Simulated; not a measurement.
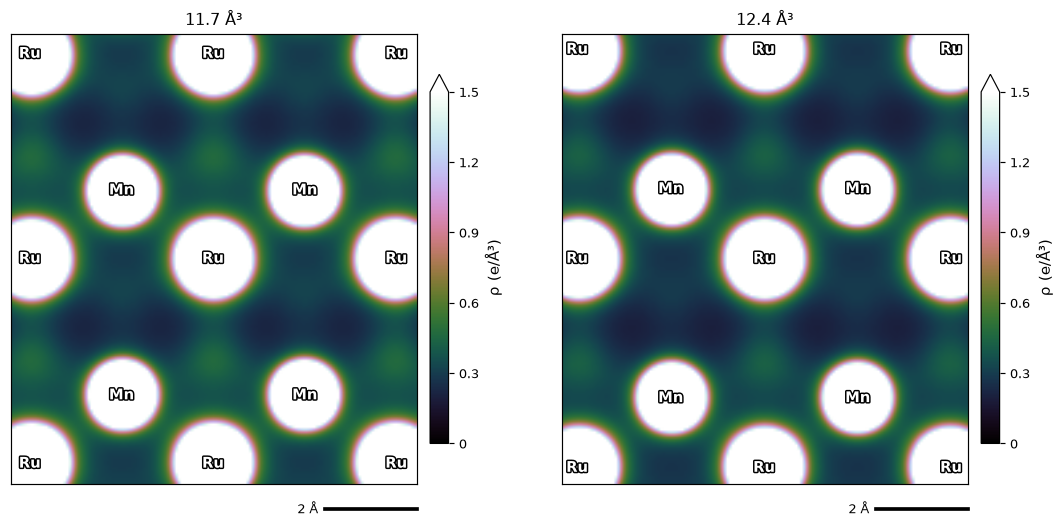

MnRu. The valence pseudo-density of cells scaled evenly to different volumes (given per atom above each panel), on the (110) plane of each (indices in the axes of the cell below), at one length scale and on one colour scale.

A structure from a database of computed crystals, not necessarily the ambient phase; the program warned that a starting moment wasn't kept; spin-polarised, but the moments vanished.

Computed with Kohn-Sham DFT of a periodic cell, PBEsol, built-in PAW.

In a PAW calculation such maps are meaningful between the atoms, not at the nuclei.

The largest cell:

```
Ru Mn
1.0
     2.64261    0.00000    0.00000
    -1.32130    2.28856    0.00000
     0.00000    0.00000    4.09243
Ru Mn
1 1
Direct
  0.33333 0.66667 0.00000
  0.66667 0.33333 0.50000
```

| volume (Å³/atom) | Mn–Ru contact in the plane (Å) | ρ at its midpoint (e/Å³) | pressure (GPa) | 
| --- | --- | --- | --- |
| 11.65 | 2.501 | 0.463 | 9.3 | 
| 12.13 | 2.536 | ? | ? | 
| 12.38 | 2.552 | 0.422 | −10.1 | 

What values belong in the row with question marks?

Answer. Over the known rows ln ρ falls by 1.82 per Å of Mn–Ru distance (the line through the two), which gives 0.434 e/Å³ at 2.536 Å; the calculation gives 0.435 e/Å³. For the pressure, a straight line in volume between the neighbouring rows gives −3.5 GPa; the calculation gives −4.4, lower because pressure rises ever faster on compression.

Cost: 3 timed runs behind this (PBEsol single point; inputs of 2 atoms) needed 24 to 54 s of wall time each, on 2 threads of Intel Xeon at 2.5 GHz (Skylake/Cascade Lake). Launch command: `dft run input.yaml --threads 2 --pin off --max-ram 5632MiB --backend cpu --events-out ev --progress --plain --runs-dir out`. The hosts were shared, so the times are rough. The program was a development build.
